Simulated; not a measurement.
# Li9S3N (Pm-3m): the host for defect calculations

Aim: the runs on the perfect crystal Li9S3N (Pm-3m) that a defect calculation needs first.

Main program and level: unnamed code; plane-wave PAW DFT, PBEsol; single point of the host's primitive cell on a dense mesh, in the first sound run; inputs show where later runs differ.

## (1) Starting point

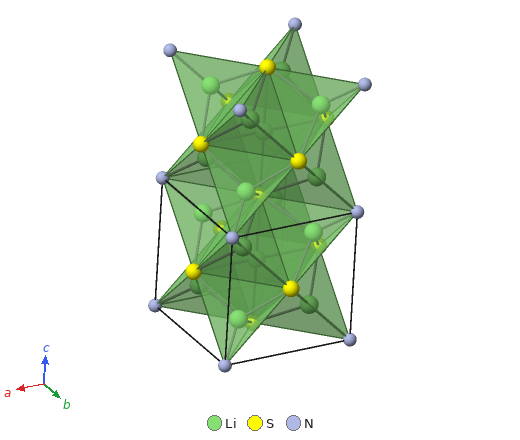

The cell as given, from a free direction (lithium green, sulfur yellow, nitrogen light blue). 1×1×2 cells are drawn. Some periodic images of atoms are drawn too.

## (2) Primitive cell on a dense mesh

A dense mesh gives the host's converged energy, against which the supercell's sampling is tested.

Input file dense/input.yaml:

```yaml
crystal:
  lattice:
    - [5.4547280184, 0.0, 0.0]
    - [0.0, 5.4547280184, 0.0]
    - [0.0, 0.0, 5.4547280184]
  atoms:
    - { symbol: Li, position: [0.7830372633, 0.2169627367, 0.7830372633] }
    - { symbol: Li, position: [0.2169627367, 0.2169627367, 0.2169627367] }
    - { symbol: Li, position: [0.7830372633, 0.7830372633, 0.7830372633] }
    - { symbol: Li, position: [0.2169627367, 0.7830372633, 0.2169627367] }
    - { symbol: Li, position: [0.7830372633, 0.2169627367, 0.2169627367] }
    - { symbol: Li, position: [0.7830372633, 0.7830372633, 0.2169627367] }
    - { symbol: Li, position: [0.5, 0.5, 0.5] }
    - { symbol: Li, position: [0.2169627367, 0.7830372633, 0.7830372633] }
    - { symbol: Li, position: [0.2169627367, 0.2169627367, 0.7830372633] }
    - { symbol: S, position: [0.5, 0.5, 0.0] }
    - { symbol: S, position: [0.0, 0.5, 0.5] }
    - { symbol: S, position: [0.5, 0.0, 0.5] }
    - { symbol: "N", position: [0.0, 0.0, 0.0] }
basis:
  ecutwfc: 420
  xc_grid: 2
hamiltonian:
  xc: pbesol
kpoints:
  mp_grid: { grid: [5, 5, 5] }
scf:
  occupations: { method: fermi_dirac, width: 0.01 }
  max_iter: 80
```

On the command line:

```sh
dft run input.yaml --threads 4 --pin off --max-ram 7536MiB --backend cpu --events-out ev --progress --plain --runs-dir out
```

Numbers of over 12 decimals in the logs are rounded to 6 here.

The program printed:

```text
Engine: dft, x86_64-unknown-linux-gnu
Pseudopotentials: kind: paw
Pseudopotential: Li, paw, valence charge 3, recommended cutoff 420 eV (normal), Li.paw
Pseudopotential: S, paw, valence charge 6, recommended cutoff 420 eV (normal), S.paw
Pseudopotential: N, paw, valence charge 5, recommended cutoff 420 eV (normal), N.paw
Functional definition: PBEsol
  exchange = pbesol_x
  correlation = pbesol_c
Crystal: 13 atoms, lattice volume = 162.300 Å³
Basis set: ecut = 420 eV, 3191 PW (Γ), exchange–correlation on 80×80×80 points (8 copies of the dense FFT grid, shifted against one another)
Bands: 38, of which v1, the nominal top of the filled ones, is band 25 counted from 1 (24 counted from 0)
Symmetry: 48 space group operations
Space group: Pm-3m (ITA 221), of the structure as read, at distance tolerance 5.5e-5 Å
k-points: 10 of 125
Non-local potential: Li, projectors of the file, l = 0: 3, l = 1: 2, l = 2: 1
Non-local potential: S, projectors of the file, l = 0: 2, l = 1: 2, l = 2: 2
Non-local potential: N, projectors of the file, l = 0: 2, l = 1: 2, l = 2: 1
PAW form: soft (Blöchl's): semilocal exchange-correlation on the pseudo side does not see the compensation charge
PAW frozen core: S, regenerated for the run's functional, and the local potential with it (the file was generated under x = pbe(κ = 0.804, μ = 0.219515), c = pbe(β = 0.066725))
PAW frozen core: N, regenerated for the run's functional, and the local potential with it (the file was generated under x = pbe(κ = 0.804, μ = 0.219515), c = pbe(β = 0.066725))
PAW one-centre angular grid: Li, 110 points (default); XC on 64 Gauss nodes
PAW one-centre angular grid: S, 110 points (default); XC on 64 Gauss nodes
PAW one-centre angular grid: N, 110 points (default); XC on 64 Gauss nodes
Initial density: superposition of atomic densities (neutral atoms: chi_scale 0, normalization atom), corrected by the library's trained network
Initial wavefunctions: pseudopotential atomic-orbital guess
Functional: x = pbesol(κ = 0.804, μ = 0.123457), c = pbesol(β = 0.046)
SCF iter   1: F=—  HF=-4874.027602 eV  |F-HF|=—  |Δ(HF+E_count)|=         —  Δρ=5.75e-3  dr2=7.21e-2  ethr=1.77e-3  ⟨swp⟩=8.9  Hψ=2112  notcnv=0  defer=4
preconditioner: auto → Resta (q_TF=auto, 2.242 Å⁻¹)  ε∞=3.5  [insulator: Δε(μ)=2.255 eV  Ē_g=10.339 eV  σ=0.010 eV  W_gap=1.00  n_scr=26 (ndim 8)  ℏωp=16.5 eV  f_vac=0.000  D(μ)=0.00/eV (n_scr^D=0)  ε∞_Penn≈3.5]
SCF iter   2: F=—  HF=-4874.007653 eV  |F-HF|=—  |Δ(HF+E_count)|=   1.99e-2  Δρ=2.21e-3  dr2=1.22e-2  ethr=1.44e-4  ⟨swp⟩=2.0  Hψ=527  notcnv=0  defer=65
SCF iter   3: F=—  HF=-4874.003948 eV  |F-HF|=—  |Δ(HF+E_count)|=   3.70e-3  Δρ=4.28e-4  dr2=4.78e-4  ethr=2.43e-5  ⟨swp⟩=2.0  Hψ=465  notcnv=0  defer=13
automatic band count: iteration 3 solves 31 bands in place of 38: the levels show a gap, and the empty bands left out lie too high to hold charge; the band table lists the bands solved (type scf.n_extra_bands for more)
SCF iter   4: F=—  HF=-4874.003857 eV  |F-HF|=—  |Δ(HF+E_count)|=   9.14e-5  Δρ=8.03e-5  dr2=2.10e-5  ethr=9.56e-7  ⟨swp⟩=2.2  Hψ=461  notcnv=0  defer=13
SCF iter   5: F=—  HF=-4874.003882 eV  |F-HF|=—  |Δ(HF+E_count)|=   2.48e-5  Δρ=1.66e-5  dr2=6.30e-7  ethr=4.19e-8  ⟨swp⟩=2.0  Hψ=517  notcnv=0  defer=13
SCF iter   6: F=-4874.003882 eV  HF=-4874.003882 eV  |F-HF|=1.38e-9  |Δ(HF+E_count)|=   8.61e-9  Δρ=2.18e-6  dr2=6.52e-9  ethr=3.25e-10  ⟨swp⟩=3.0  Hψ=664  notcnv=0
SCF 1 converged in 6 iterations: F = -4874.003882 eV  dr2 = 6.52e-9
  greatest PAW one-centre occupation: 1.000 electrons in one spin orbital (limit 2), on the Li atom at site 8 (counted from 0), in its partial waves of l = 0
SCF converged after 6 iterations
Free energy (F): -4874.003882 eV
Harris-Foulkes:  -4874.003882 eV  (|F-HF|=1.38e-9)
Internal energy: -4874.003882 eV  (E = F + TS)
E sigma→0 (E₀):  -4874.003882 eV
Fermi energy:    4.869854 eV
--- Per-component energies (eV) ---
  E_band       = -743.187391
  E_kinetic    = 656.770340
  E_local      = -1589.579361  (includes V_loc(G=0)·N_el)
  E_nonlocal   = -166.897357
  E_hartree    = 483.298009
  E_xc         = -450.125751
  E_vxc        = -471.044491  (∫ρ·V_xc dr)
  E_paw        = -2051.347200  (= ΣΔE_a)
  E_vpaw       = -139.033575  (= ΣTr[D̂ρ^β])
  E_aug_tail   = 0.000258  (compensation charges beyond the density's cutoff)
  E_ewald      = -1756.336767
  E_core_change = 0.213947  (= ΣΔE_core)
  E_smearing   = -0.000000  (= −TS)
  E_closure    = 0.000000  (closes the sum)
  Σ components = -4874.003882   (vs F -4874.003882, Δ=0.00e0)
```

The job ended after 0.58 s (4 threads of Intel Xeon 6975P-C (Granite Rapids), shared host; peak memory 0.5 GiB; 1.8 s of CPU time).

(Continued in part 2 of 4.)

[Logs are printed without paths, hosts, clocks, repeated set-up lines and the standing remarks that a program may print on its own settings, such as how far it seeks lower states.]

[Hosts, paths, dates, database ids (printed as entryN), source tags and the programs' standing remarks are cut or masked in the printed files.]

[Runs of the host that timed out are not shown.]

[For some hosts the program warned that the k-mesh of the response run may be too coarse for force constants and the static dielectric constant; such warnings are not always shown.]
